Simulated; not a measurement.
Ga₅O₈: geometry relaxation (part 1 of 3)

Ga₅O₈ (defect cell, 39 atoms in the cell), computed with DFT PBE, scalar-relativistic, plane waves, PAW, spin-polarised.

The structure derives from a Materials Project entry. It belongs to a series of runs on one base structure; here: Ga vacancy (site c), charge +0, atoms relaxed at the host's cell, started again with a moment of 1 μB. Figures and captions count atoms from 1; the log counts them from 0 in places.

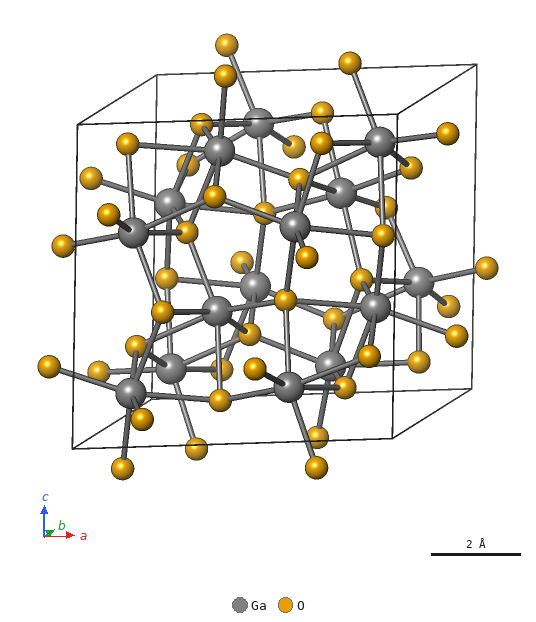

**Figure 1.** The starting structure (ball-and-stick view of the cell of the calculation, seen slightly off an axis; bonded neighbours outside the cell are drawn too). An atom can appear more than once, as a periodic image. Near neighbours in the periodic cell (some may lie outside the picture): Ga has 6 O at 1.88 to 2.22 Å; O has 4 Ga at 1.93 to 2.22 Å; O has 3 Ga at 1.88 to 2.02 Å.

### The input
```yaml
crystal:
  lattice:
    - [-5.0576143766, -2.9200150218, 4.5408731704]
    - [5.0576143766, -2.9200150218, 4.5408731704]
    - [0.0, 5.8400300436, 4.5408731704]
  atoms:
    - { symbol: Ga, position: [0.3583906446, 0.3543026479, 0.8527536852] }
    - { symbol: Ga, position: [0.3543026479, 0.8527536852, 0.3583906446] }
    - { symbol: Ga, position: [0.8527536852, 0.3583906446, 0.3543026479] }
    - { symbol: Ga, position: [0.6647865842, 0.6647865842, 0.6647865842] }
    - { symbol: Ga, position: [0.144215823, 0.1477891869, 0.6386722317] }
    - { symbol: Ga, position: [0.1477891869, 0.6386722317, 0.144215823] }
    - { symbol: Ga, position: [0.6386722317, 0.144215823, 0.1477891869] }
    - { symbol: Ga, position: [0.1447153824, 0.1447153824, 0.1447153824] }
    - { symbol: Ga, position: [0.6434216057, 0.652527964, 0.1349881302] }
    - { symbol: Ga, position: [0.652527964, 0.1349881302, 0.6434216057] }
    - { symbol: Ga, position: [0.1349881302, 0.6434216057, 0.652527964] }
    - { symbol: Ga, position: [0.3575503771, 0.3575503771, 0.3575503771] }
    - { symbol: Ga, position: [0.8634875092, 0.8594204863, 0.3534894731] }
    - { symbol: Ga, position: [0.8594204863, 0.3534894731, 0.8634875092] }
    - { symbol: Ga, position: [0.3534894731, 0.8634875092, 0.8594204863] }
    - { symbol: O, position: [0.2486624282, 0.4014949086, 0.5980874774] }
    - { symbol: O, position: [0.7480780069, 0.9022257953, 0.5813559007], spin: 0.167 }
    - { symbol: O, position: [0.7489155357, 0.4071031614, 0.1025721032] }
    - { symbol: O, position: [0.2417239265, 0.8992954448, 0.0986488157] }
    - { symbol: O, position: [0.4014949086, 0.5980874774, 0.2486624282] }
    - { symbol: O, position: [0.8992954448, 0.0986488157, 0.2417239265] }
    - { symbol: O, position: [0.9022257953, 0.5813559007, 0.7480780069], spin: 0.167 }
    - { symbol: O, position: [0.4071031614, 0.1025721032, 0.7489155357] }
    - { symbol: O, position: [0.5980874774, 0.2486624282, 0.4014949086] }
    - { symbol: O, position: [0.1025721032, 0.7489155357, 0.4071031614] }
    - { symbol: O, position: [0.0986488157, 0.2417239265, 0.8992954448] }
    - { symbol: O, position: [0.5813559007, 0.7480780069, 0.9022257953], spin: 0.167 }
    - { symbol: O, position: [0.7489643447, 0.5984189949, 0.4053738183] }
    - { symbol: O, position: [0.2514323641, 0.0981204148, 0.3983914886] }
    - { symbol: O, position: [0.242786699, 0.591408182, 0.901456175] }
    - { symbol: O, position: [0.7333230153, 0.1267779073, 0.8990275354], spin: 0.167 }
    - { symbol: O, position: [0.4053738183, 0.7489643447, 0.5984189949] }
    - { symbol: O, position: [0.901456175, 0.242786699, 0.591408182] }
    - { symbol: O, position: [0.8990275354, 0.7333230153, 0.1267779073], spin: 0.167 }
    - { symbol: O, position: [0.3983914886, 0.2514323641, 0.0981204148] }
    - { symbol: O, position: [0.5984189949, 0.4053738183, 0.7489643447] }
    - { symbol: O, position: [0.1267779073, 0.8990275354, 0.7333230153], spin: 0.167 }
    - { symbol: O, position: [0.0981204148, 0.3983914886, 0.2514323641] }
    - { symbol: O, position: [0.591408182, 0.901456175, 0.242786699] }
  host:
    lattice:
      - [2.5288071883, 1.4600075109, 4.5408731704]
      - [-2.5288071883, 1.4600075109, 4.5408731704]
      - [0.0, -2.9200150218, 4.5408731704]
    atoms:
      - { symbol: Ga, position: [0.8558438243, 0.8558438243, 0.8558438243] }
      - { symbol: Ga, position: [0.6441561757, 0.6441561757, 0.6441561757] }
      - { symbol: Ga, position: [0.1441561757, 0.1441561757, 0.1441561757] }
      - { symbol: Ga, position: [0.3558438243, 0.3558438243, 0.3558438243] }
      - { symbol: O, position: [0.75, 0.4468728987, 0.0531271013] }
      - { symbol: O, position: [0.4468728987, 0.0531271013, 0.75] }
      - { symbol: O, position: [0.0531271013, 0.75, 0.4468728987] }
      - { symbol: O, position: [0.25, 0.5531271013, 0.9468728987] }
      - { symbol: O, position: [0.9468728987, 0.25, 0.5531271013] }
      - { symbol: O, position: [0.5531271013, 0.9468728987, 0.25] }
basis:
  ecutwfc: 420
  xc_grid: 2
kpoints:
  mp_grid: { grid: [2, 2, 2], shift: [0.5, 0.5, 0.5] }
hamiltonian:
  xc: pbe
scf:
  occupations: { method: gaussian, width: 0.01 }
output:
  forces: true
  stress: false
  eigenvalues: true
  populations: true
  charged_corrections:
    defect_position: [0.85584382, 0.85584382, 0.85584382]
    epsilon: [[14.0148, 0.0, 0.0], [0.0, 14.0148, 0.0], [0.0, 0.0, 21.0877]]
  write_density: true
  write_potential: true
  elf: true
  volumetric_format: npy
magnetization:
  spin_polarized: true
relax:
  adjacent_minimum: "off"
  f_tol: 0.025
  max_steps: 45
```

Launched with:
```bash
dft run input.yaml --threads 4 --pin off --max-ram 10240MiB --backend cpu --events-out ev --progress --plain --runs-dir out
```

### Log
```
Engine: dft, x86_64-unknown-linux-gnu
Pseudopotentials: kind: paw
Pseudopotential: Ga, paw, valence charge 13, recommended cutoff 420 eV (normal), Ga.paw
Pseudopotential: O, paw, valence charge 6, recommended cutoff 420 eV (normal), O.paw
Functional definition: PBE
  parameter kappa = 0.804
  parameter beta = 0.06672455060314922
  exchange = pbe_x(kappa = kappa, mu = beta*pi^2/3)
  correlation = pbe_c(beta = beta)
Crystal: 39 atoms, lattice volume = 402.366 Å³
Basis set: ecut = 420 eV, 7815 PW (Γ), exchange–correlation on 100×100×100 points (8 copies of the dense FFT grid, shifted against one another)
Bands: 210, of which v1, the nominal top of the filled ones, is band 170 counted from 1 (169 counted from 0)
Symmetry: 3 space group operations
Space group: R3 (ITA 146), of the structure as read, at distance tolerance 7.4e-5 Å
Magnetic group: BNS 146.10 (UNI 1240), of the structure as read, at distance tolerance 7.4e-5 Å
k-points: 2 of 8 (time reversal used)
Non-local potential: Ga, projectors of the file, l = 0: 2, l = 1: 2, l = 2: 3, l = 3: 1
Non-local potential: O, projectors of the file, l = 0: 2, l = 1: 2, l = 2: 1
PAW form: soft (Blöchl's): semilocal exchange-correlation on the pseudo side does not see the compensation charge
PAW one-centre angular grid: Ga, 590 points (default); XC on 64 Gauss nodes
PAW one-centre angular grid: O, 110 points (default); XC on 64 Gauss nodes
Initial density: superposition of atomic densities (chi_scale 0.1, normalization cell, long waves kept (reshape's long-wave potential 0.24 eV rms))
Starting moments: Σ|m| = 1.002 μB on 6 of 39 sites
Initial wavefunctions: pseudopotential atomic-orbital guess
Functional: x = pbe(κ = 0.804, μ = 0.2195149727645171), c = pbe(β = 0.06672455060314922)
SCF iter   1: F=—  HF=-70376.125596 eV  |F-HF|=—  |Δ(HF+E_count)|=         —  Δρ=5.90e-2 (↑5.58e-2 ↓5.90e-2)  dr2=2.78e1  dr2_m=1.67e-1  M=1.000 μB ∫|m|=1.110 μB  β_m=0.30  ethr=3.10e-3  ⟨swp⟩=6.0  Hψ=2786  notcnv=0  defer=59
preconditioner: auto → Resta (q_TF=auto, 2.651 Å⁻¹)  ε∞=4.3  [insulator: Δε(μ)=0.012 eV  Ē_g=18.715 eV  σ=0.010 eV  W_gap=0.56  n_scr=134 (ndim 8)  ℏωp=34.1 eV  f_vac=0.014  D(μ)=33.98/eV (n_scr^D=418)  ε∞_Penn≈4.3]
spin=Collinear: Resta preconditioning applied to the charge; magnetization (m = ρ↑ − ρ↓) channel mixes plain (no charge-response kernel on spin).
SCF iter   2: F=—  HF=-70370.837711 eV  |F-HF|=—  |Δ(HF+E_count)|=    5.29e0  Δρ=3.92e-2 (↑3.87e-2 ↓3.92e-2)  dr2=1.25e1  dr2_m=3.99e-1  M=2.508 μB ∫|m|=2.547 μB  β_m=1.00  ethr=3.10e-3  ⟨swp⟩=3.0  Hψ=1646  notcnv=0  defer=134
SCF iter   3: F=—  HF=-70369.247884 eV  |F-HF|=—  |Δ(HF+E_count)|=    1.59e0  Δρ=3.52e-2 (↑2.53e-2 ↓3.52e-2)  dr2=6.93e0  dr2_m=7.65e-1  M=3.000 μB ∫|m|=3.146 μB  β_m=0.30  ethr=3.10e-3  ⟨swp⟩=2.0  Hψ=830  notcnv=0  defer=134
SCF iter   4: F=—  HF=-70367.560232 eV  |F-HF|=—  |Δ(HF+E_count)|=    1.69e0  Δρ=1.39e-2 (↑7.78e-3 ↓1.39e-2)  dr2=8.71e-1  dr2_m=2.05e-1  M=3.000 μB ∫|m|=3.152 μB  β_m=0.30  ethr=2.04e-3  ⟨swp⟩=3.2  Hψ=1519  notcnv=0  defer=140
SCF iter   5: F=—  HF=-70367.462396 eV  |F-HF|=—  |Δ(HF+E_count)|=   9.78e-2  Δρ=5.38e-3 (↑5.07e-3 ↓5.38e-3)  dr2=3.46e-1  dr2_m=2.30e-2  M=3.000 μB ∫|m|=3.173 μB  β_m=1.00  ethr=2.57e-4  ⟨swp⟩=2.0  Hψ=1448  notcnv=0  defer=143
SCF iter   6: F=—  HF=-70367.473322 eV  |F-HF|=—  |Δ(HF+E_count)|=   1.09e-2  Δρ=3.52e-3 (↑3.52e-3 ↓2.75e-3)  dr2=7.30e-2  dr2_m=1.44e-2  M=3.000 μB ∫|m|=3.227 μB  β_m=0.30  ethr=1.02e-4  ⟨swp⟩=2.0  Hψ=723  notcnv=0  defer=143
SCF iter   7: F=—  HF=-70367.533128 eV  |F-HF|=—  |Δ(HF+E_count)|=   5.98e-2  Δρ=5.28e-3 (↑2.22e-3 ↓5.28e-3)  dr2=8.88e-2  dr2_m=4.19e-2  M=3.000 μB ∫|m|=3.239 μB  β_m=0.30  ethr=2.15e-5  ⟨swp⟩=2.5  Hψ=1374  notcnv=0  defer=143
SCF iter   8: F=—  HF=-70367.550714 eV  |F-HF|=—  |Δ(HF+E_count)|=   1.76e-2  Δρ=2.04e-3 (↑2.04e-3 ↓1.69e-3)  dr2=5.76e-2  dr2_m=1.03e-3  M=3.000 μB ∫|m|=3.248 μB  β_m=1.00  ethr=2.15e-5  ⟨swp⟩=3.0  Hψ=1211  notcnv=0  defer=137
SCF iter   9: F=—  HF=-70367.548689 eV  |F-HF|=—  |Δ(HF+E_count)|=   2.03e-3  Δρ=1.38e-3 (↑1.38e-3 ↓5.22e-4)  dr2=5.66e-3  dr2_m=2.72e-3  M=3.000 μB ∫|m|=3.262 μB  β_m=0.30  ethr=1.70e-5  ⟨swp⟩=2.0  Hψ=791  notcnv=0  defer=137
SCF iter  10: F=—  HF=-70367.551681 eV  |F-HF|=—  |Δ(HF+E_count)|=   2.99e-3  Δρ=2.02e-3 (↑9.94e-4 ↓2.02e-3)  dr2=6.42e-3  dr2_m=8.14e-3  M=3.000 μB ∫|m|=3.265 μB  β_m=0.30  ethr=1.67e-6  ⟨swp⟩=1.5  Hψ=878  notcnv=0  defer=137
SCF iter  11: F=—  HF=-70367.554663 eV  |F-HF|=—  |Δ(HF+E_count)|=   2.98e-3  Δρ=2.36e-3 (↑6.99e-4 ↓2.36e-3)  dr2=1.59e-2  dr2_m=8.32e-3  M=3.000 μB ∫|m|=3.268 μB  β_m=0.30  ethr=1.67e-6  ⟨swp⟩=1.8  Hψ=709  notcnv=0  defer=137
SCF iter  12: F=—  HF=-70367.563037 eV  |F-HF|=—  |Δ(HF+E_count)|=   8.37e-3  Δρ=4.99e-3 (↑2.21e-4 ↓4.99e-3)  dr2=1.26e-1  dr2_m=2.34e-2  M=3.000 μB ∫|m|=3.272 μB  β_m=0.30  ethr=1.67e-6  ⟨swp⟩=1.5  Hψ=807  notcnv=0  defer=137
SCF iter  13: F=—  HF=-70367.561533 eV  |F-HF|=—  |Δ(HF+E_count)|=   1.50e-3  Δρ=3.65e-3 (↑3.68e-4 ↓3.65e-3)  dr2=8.12e-2  dr2_m=1.06e-2  M=3.000 μB ∫|m|=3.272 μB  β_m=0.30  ethr=1.67e-6  ⟨swp⟩=2.0  Hψ=1158  notcnv=0  defer=137
SCF iter  14: F=—  HF=-70367.558655 eV  |F-HF|=—  |Δ(HF+E_count)|=   2.88e-3  Δρ=1.99e-3 (↑4.57e-4 ↓1.99e-3)  dr2=3.08e-2  dr2_m=2.35e-3  M=3.000 μB ∫|m|=3.272 μB  β_m=0.30  ethr=1.67e-6  ⟨swp⟩=2.0  Hψ=1115  notcnv=0  defer=137
SCF iter  15: F=—  HF=-70367.556929 eV  |F-HF|=—  |Δ(HF+E_count)|=   1.73e-3  Δρ=6.38e-4 (↑3.85e-4 ↓6.38e-4)  dr2=2.90e-4  dr2_m=9.43e-4  M=3.000 μB ∫|m|=3.273 μB  β_m=0.30  ethr=1.67e-6  ⟨swp⟩=1.8  Hψ=889  notcnv=0  defer=137
Mixer restart at iter 15: flushing history
spin-set hold released at iteration 15 (site moments contracting): the magnetisation degrees of freedom join the quasi-Newton model from the next iteration; the mixer history was flushed
SCF iter  16: F=—  HF=-70367.557224 eV  |F-HF|=—  |Δ(HF+E_count)|=   2.95e-4  Δρ=5.15e-4 (↑3.11e-4 ↓5.15e-4)  dr2=1.93e-4  dr2_m=6.11e-4  M=3.000 μB ∫|m|=3.274 μB  β_m=0.61  ethr=8.55e-8  ⟨swp⟩=2.0  Hψ=1126  notcnv=0  defer=137
SCF iter  17: F=—  HF=-70367.557716 eV  |F-HF|=—  |Δ(HF+E_count)|=   4.92e-4  Δρ=2.71e-4 (↑1.02e-4 ↓2.71e-4)  dr2=5.35e-4  dr2_m=4.56e-5  M=3.000 μB ∫|m|=3.278 μB  β_m=0.52  ethr=5.70e-8  ⟨swp⟩=2.8  Hψ=1455  notcnv=0  defer=137
SCF iter  18: F=—  HF=-70367.557654 eV  |F-HF|=—  |Δ(HF+E_count)|=   6.21e-5  Δρ=6.55e-5 (↑5.36e-5 ↓6.55e-5)  dr2=5.72e-5  dr2_m=4.05e-6  M=3.000 μB ∫|m|=3.279 μB  β_m=0.65  ethr=5.70e-8  ⟨swp⟩=2.0  Hψ=1342  notcnv=0  defer=137
SCF iter  19: F=—  HF=-70367.557691 eV  |F-HF|=—  |Δ(HF+E_count)|=   3.73e-5  Δρ=4.42e-4 (↑3.71e-5 ↓4.42e-4)  dr2=9.74e-4  dr2_m=1.73e-4  M=3.000 μB ∫|m|=3.279 μB  β_m=0.41  ethr=1.69e-8  ⟨swp⟩=2.0  Hψ=1167  notcnv=0  defer=137  recentre
SCF iter  20: F=—  HF=-70367.557654 eV  |F-HF|=—  |Δ(HF+E_count)|=   3.76e-5  Δρ=2.66e-5 (↑1.78e-5 ↓2.66e-5)  dr2=8.68e-6  dr2_m=9.03e-7  M=3.000 μB ∫|m|=3.279 μB  β_m=0.55  ethr=4.61e-9  ⟨swp⟩=18.0  Hψ=7914  notcnv=0
SCF iter  21: F=-70367.557654 eV  HF=-70367.557654 eV  |F-HF|=5.69e-8  |Δ(HF+E_count)|=   1.47e-8  Δρ=6.09e-6 (↑5.50e-6 ↓6.09e-6)  dr2=3.35e-7  dr2_m=4.72e-8  M=3.000 μB ∫|m|=3.279 μB  ethr=2.56e-9  ⟨swp⟩=10.0  Hψ=5718  notcnv=0
SCF 1 converged in 21 iterations: F = -70367.557654 eV  dr2 = 3.35e-7
  greatest PAW one-centre occupation: 0.998 electrons in one spin orbital (limit 2), on the Ga atom at site 3 (counted from 0), in its partial waves of l = 2
relax step   1: F+E_penalty+E_count = -70367.55765364 eV  Δ(F+E_penalty+E_count) = +0.000e0 eV  max|allowed force component| = 1.333e-2 eV/Å  Δτ_max = 0.0000 Å  (21 SCF iters, dr2 threshold 1.56e-5 eV, accepted)
Initial density: handed on by an earlier stage of this run
Starting moments: Σ|m| = 1.002 μB on 6 of 39 sites; this step starts from the density that it was given
Initial wavefunctions: those handed on with the density
iter 1 solved again at ethr=9.81e-11 eV; its pass at ethr=3.10e-3 eV (dr2=3.33e-7 eV) is discarded
SCF iter   1: F=—  HF=-70367.557654 eV  |F-HF|=—  |Δ(HF+E_count)|=         —  Δρ=6.09e-6 (↑5.50e-6 ↓6.09e-6)  dr2=3.35e-7  dr2_m=4.72e-8  M=3.000 μB ∫|m|=3.279 μB  β_m=0.30  ethr=9.81e-11  ⟨swp⟩=1.0  Hψ=1968  notcnv=0
preconditioner: auto → Kerker (q_TF=auto, 2.651 Å⁻¹)  [metal: Δε(μ)=0.002 eV  Ē_g=17.683 eV  σ=0.010 eV  W_gap=0.14  n_scr=134 (ndim 8)  ℏωp=34.1 eV  f_vac=0.040  D(μ)=29.87/eV (n_scr^D=334)]
spin=Collinear: Kerker preconditioning applied to the charge; magnetization (m = ρ↑ − ρ↓) channel mixes plain (no charge-response kernel on spin).
SCF iter   2: F=—  HF=-70367.557654 eV  |F-HF|=—  |Δ(HF+E_count)|=   1.41e-8  Δρ=4.28e-6 (↑4.27e-6 ↓4.28e-6)  dr2=1.89e-7  dr2_m=2.70e-8  M=3.000 μB ∫|m|=3.279 μB  β_m=0.64  ethr=9.81e-11  ⟨swp⟩=1.0  Hψ=703  notcnv=0
SCF iter   3: F=—  HF=-70367.557654 eV  |F-HF|=—  |Δ(HF+E_count)|=   5.09e-8  Δρ=3.44e-6 (↑1.63e-6 ↓3.44e-6)  dr2=1.60e-7  dr2_m=9.47e-9  M=3.000 μB ∫|m|=3.279 μB  β_m=0.63  ethr=5.57e-11  ⟨swp⟩=2.0  Hψ=922  notcnv=0
SCF iter   4: F=—  HF=-70367.557654 eV  |F-HF|=—  |Δ(HF+E_count)|=   9.76e-9  Δρ=7.08e-6 (↑9.26e-7 ↓7.08e-6)  dr2=2.04e-7  dr2_m=4.34e-8  M=3.000 μB ∫|m|=3.279 μB  β_m=0.45  ethr=4.73e-11  ⟨swp⟩=2.0  Hψ=879  notcnv=0
iter 5 did not close the SCF: its close was put off for a magnetic moment that had not settled (scf_convergence_deferred on its scf_iter line)
SCF iter   5: F=-70367.557654 eV  HF=-70367.557654 eV  |F-HF|=7.19e-9  |Δ(HF+E_count)|=   7.23e-9  Δρ=2.58e-6 (↑5.74e-7 ↓2.58e-6)  dr2=2.17e-8  dr2_m=7.57e-9  M=3.000 μB ∫|m|=3.279 μB  β_m=0.72  ethr=2.95e-11  ⟨swp⟩=7.2  Hψ=4568  notcnv=0
iter 6 did not close the SCF: its close was put off for a magnetic moment that had not settled (scf_convergence_deferred on its scf_iter line)
SCF iter   6: F=-70367.557654 eV  HF=-70367.557654 eV  |F-HF|=1.80e-8  |Δ(HF+E_count)|=   5.50e-9  Δρ=2.33e-6 (↑3.73e-7 ↓2.33e-6)  dr2=2.45e-8  dr2_m=4.93e-9  M=3.000 μB ∫|m|=3.279 μB  β_m=0.71  ethr=6.39e-12  ⟨swp⟩=5.8  Hψ=4403  notcnv=0
SCF iter   7: F=-70367.557654 eV  HF=-70367.557654 eV  |F-HF|=4.67e-9  |Δ(HF+E_count)|=  1.46e-10  Δρ=9.65e-7 (↑2.65e-7 ↓9.65e-7)  dr2=5.98e-9  dr2_m=6.46e-10  M=3.000 μB ∫|m|=3.279 μB  ethr=6.39e-12  ⟨swp⟩=5.5  Hψ=4344  notcnv=0
SCF 2 converged in 7 iterations: F = -70367.557654 eV  dr2 = 5.98e-9
relax step   2: F+E_penalty+E_count = -70367.55765377 eV  Δ(F+E_penalty+E_count) = -1.253e-7 eV  max|allowed force component| = 1.358e-2 eV/Å  Δτ_max = 0.0000 Å  (7 SCF iters, accepted)
```

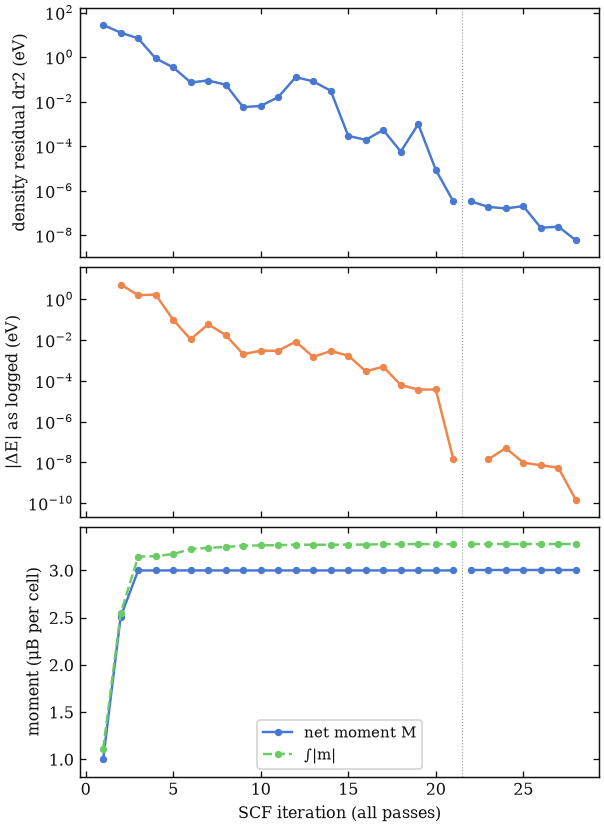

**Figure 2.** Convergence of the self-consistent field: density residual dr2, size of the energy change and magnetic moment against the SCF iteration. The dotted lines part the SCF passes of the relaxation: geometry steps, rejected trials and re-solves on a re-selected basis. The passes take 21 and 7 iterations. The net moment goes from 1.0 to 3.0 μB per cell.

```
SCF converged after 7 iterations
Magnetization: 3.0000 μB (171.0000 up, 168.0000 down)
Absolute magnetization: 3.2741 μB (∫|ρ↑−ρ↓|, with the PAW one-centre terms)
Spin contamination: 0.0101 ħ² per cell (⟨S²⟩ above its minimum at these occupations)
```

Run time: the PBE relaxation behind this (39 atoms in its input) took 71 s (wall time) on 4 threads of Intel Xeon Platinum 8488C (Sapphire Rapids), with a peak memory of 1.8 GiB. The machine was shared, so the time is rough. The program was a development build.
